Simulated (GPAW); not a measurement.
# Cost against accuracy in the optics of BP, part 2 of 2

Aim: to see which settings the spectrum of BP depends on, and what each costs.

GPAW 26.7.0; DFT, LDA, plane-wave PAW (GPAW data sets), scalar-relativistic, RPA, optical limit.

So far. Step 6 (Scissors of 1.2 eV): ε∞ goes from 9.09 to 7.78 and the main peak goes from 5.69 to 6.88 eV, at about the same cost with the bands' step included (this step alone took 3.8 s, against 3.8 s).

## Step 7: Scissors of 1.6 eV (continued)

The Im ε has structure finer than the step of the table below, so its rows give means over 1 eV, whole bins alone (the curve runs from 0 to 14.0 eV). Peaks (eV: height): base run 5.7: 30.1, 6.5: 24.5; scissors of 1.6 eV 7.3: 30.0, 8.1: 24.5.

The runs together. The Im ε by photon energy; means over each step:

```
photon energy (eV)  base run  scissors of 1.6 eV
                 1    0.0788              0.0349
                 2     0.209              0.0796
                 3     0.833               0.154
                 4      4.92               0.337
                 5      13.2                2.25
                 6      22.8                7.13
                 7      14.6                20.7
                 8      5.58                19.5
                 9      5.70                9.26
                10      3.04                5.63
                11      2.09                4.81
                12      2.04                2.29
                13      1.28                2.23
```

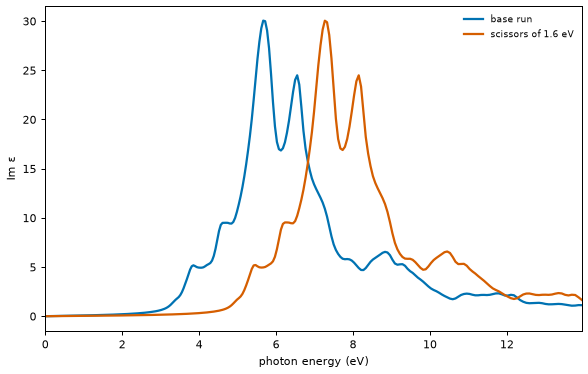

Im ε, plotted against photon energy.

ε∞ goes from 9.09 to 7.44 and the main peak goes from 5.69 to 7.29 eV, at about the same cost with the bands' step included (this step alone took 3.8 s, against 3.8 s).

## Step 8: Scissors of 2 eV

Input file df.py:

```python
from gpaw.response.df import DielectricFunction

df = DielectricFunction('full.gpw', frequencies={'type': 'nonlinear', 'domega0': 0.03, 'omega2': 8},
                        ecut=50,
                        eta=0.15,
                        nbands=24,
                        eshift=2.0,
                        txt='df.txt')
for direction in ['x']:
    df.get_dielectric_function(xc='RPA', direction=direction, filename=f'df_{direction}.csv')
```

Launch:

```bash
OMP_NUM_THREADS=1 python df.py
```

Numbers of over 12 decimals in the logs are rounded to 6 here.

Log:

```text
Using integrator: PointIntegrator
NonLinearFrequencyDescriptor(from 0.000 to 62.066 eV, 492 points)
Nonperiodic BCs:  [False False False]
Using integrator: PointIntegrator
NonLinearFrequencyDescriptor(from 0.000 to 62.066 eV, 492 points)
Nonperiodic BCs:  [False False False]

Calculating chi0 body with:
    Ground state adapter containing:
    Number of spins: 1
    Number of kpoints: 2197
    Number of irreducible kpoints: 84
    Number of completely occupied states: 4
    Number of partially occupied states: 4

    Linear response parametrization:
    q_c: [0.0, 0.0, 0.0]
[...]
Calculating chi0 optical extensions with:
    Ground state adapter containing:
    Number of spins: 1
    Number of kpoints: 2197
    Number of irreducible kpoints: 84
    Number of completely occupied states: 4
    Number of partially occupied states: 4

    Linear response parametrization:
    Number of frequency points: 492
    Planewave cutoff: 50.0
    Number of bands: 24
    Number of planewaves: 15
    Broadening (eta): 0.15
Integrating chi0 head and wings.

Symmetries of q_c:
    Direct symmetries (Uq -> q): 24
    Indirect symmetries (TUq -> q): 24
In total 48 allowed symmetries.

84 groups of equivalent kpoints. 96.176604% reduction.

Integral kind: spectral function wings
```

Wall time 3.8 s (1 thread of Arm Neoverse V2, shared host); peak memory 0.2 GiB.

Numbers from this step:

| Item | Value |
| --- | --- |
| electronic dielectric constant ε∞, mean over x, y and z (by symmetry where fewer were run) | 7.130 |
| main peak of Im epsilon, first axis | 7.685 eV |

The Im ε has structure finer than the step of the table below, so its rows give means over 1 eV, whole bins alone (the curve runs from 0 to 14.0 eV). Peaks (eV: height): base run 5.7: 30.1, 6.5: 24.5; scissors of 2 eV 7.7: 30.1, 8.5: 24.3.

The runs together. Table of Im ε by photon energy; means over each step:

```
photon energy (eV)  base run  scissors of 2 eV
                 1    0.0788            0.0295
                 2     0.209            0.0662
                 3     0.833             0.123
                 4      4.92             0.241
                 5      13.2             0.859
                 6      22.8              4.94
                 7      14.6              13.3
                 8      5.58              22.8
                 9      5.70              14.7
                10      3.04              5.63
                11      2.09              5.74
                12      2.04              3.07
                13      1.28              2.12
```

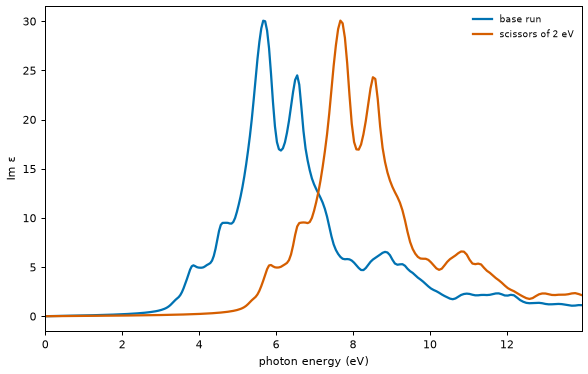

Im ε, plotted against photon energy.

ε∞ goes from 9.09 to 7.13 and the main peak goes from 5.69 to 7.69 eV, at about the same cost with the bands' step included (this step alone took 3.8 s, against 3.8 s).

## Step 9: Runs side by side

Times include the step that made the bands; memory is that of the last step alone.

Times are for 1 thread of Arm Neoverse V2, shared host. The series side by side:

```
no.                       run  electronic dielectric constant ε∞, mean over x, y and z (by symmetry where fewer were run)  main peak of Im epsilon, first axis (eV)  time  memory (GiB)
  1  dielectric function, RPA                                                                                       9.094                                     5.686  29 s           0.2
  2        scissors of 0.4 eV                                                                                       8.601                                     6.086  29 s           0.2
  3        scissors of 0.8 eV                                                                                       8.165                                     6.487  29 s           0.2
  4        scissors of 1.2 eV                                                                                       7.783                                     6.885  29 s           0.2
  5        scissors of 1.6 eV                                                                                       7.438                                     7.287  29 s           0.2
  6          scissors of 2 eV                                                                                       7.130                                     7.685  29 s           0.2
```

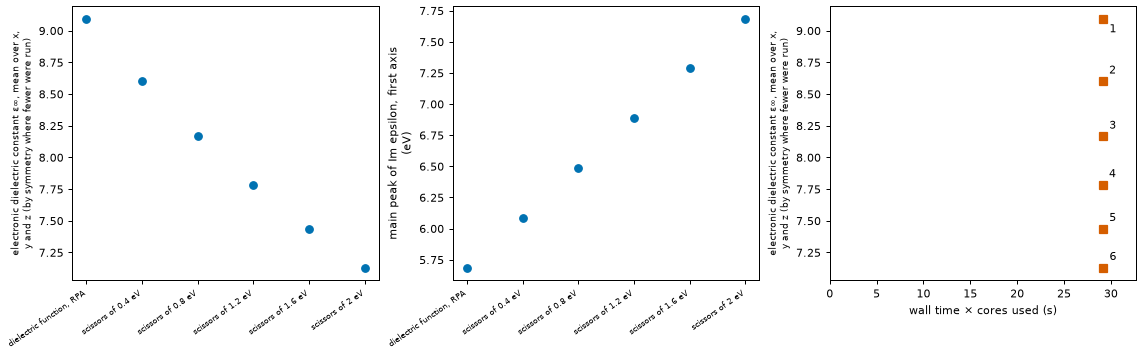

The series as plots; the last panel sets the first result against cost, with the runs numbered as in the table.

## Step 10: Results

| Quantity | Value |
| --- | --- |
| electronic dielectric constant ε∞, mean over x, y and z (by symmetry where fewer were run) (RPA) | 9.09 |
| main peak of Im epsilon, first axis | 5.69 eV |

In words: ε∞ moves most in “scissors of 2 eV” (-22 %), “scissors of 1.6 eV” (-18 %) and “scissors of 1.2 eV” (-14 %). On the mesh the gap is 1.20 eV and the least direct gap 3.38 eV, so on this mesh the band edges lie at different points. Across the runs of step 9 the electronic dielectric constant ε∞, mean over x, y and z (by symmetry where fewer were run) runs from 7.13 (scissors of 2 eV) to 9.09 (dielectric function, RPA). Excitons and phonon-assisted transitions are missing; LDA gaps are as a rule too small, which pulls the onset down and ε∞ up. The sum runs over mesh points, so small or evenly spaced maxima can still be ripples of the mesh.

[Machine, clock and banner lines and Python warnings are left out of the logs.]

[Logs are printed without paths, hosts, clocks, repeated set-up lines and the standing remarks that a program may print on its own settings, such as how far it seeks lower states.]

[Hosts, paths, dates, database ids (printed as entryN), source tags and the programs' standing remarks are cut or masked in the printed files.]
